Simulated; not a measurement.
# Magnetic order in a calculation of GdBi₂BrO₄

GdBi₂BrO₄ (space group P4/mmm, No. 123). Collinear spins, PBEsol+U. Red arrows stand for moments up, blue ones for moments down; the arrows' direction in space is only a way to draw them. Other atoms are drawn small. Thin lines mark a cell that repeats in the calculation.

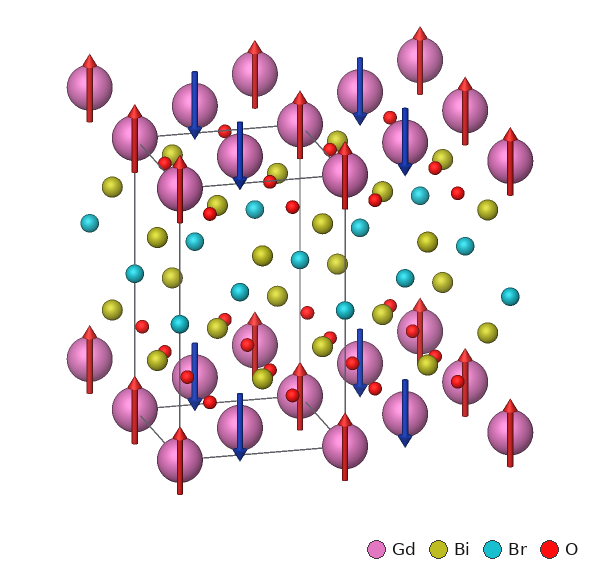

The Gd atoms carry 6.89 μB each, as the program attributes them to the atoms. Counted once each, as many moments point up as down, so the order is antiferromagnetic; the picture shows some atoms more than once. Seen from any one Gd atom, all four Gd at 3.90 Å are antiparallel; all four Gd at 5.51 Å are parallel. One run doesn't tell whether another order has a lower energy.

Cost of the run (SCF and magnetic anisotropy, from a saved state, PBEsol+U, spin-polarised, GdBi2BrO4, 16 atoms, k-mesh 4×8×4, cutoff 420 eV): 6.7 min of wall time on 4 threads of Arm Neoverse V1, shared host. The earlier runs whose files it reads are not counted.
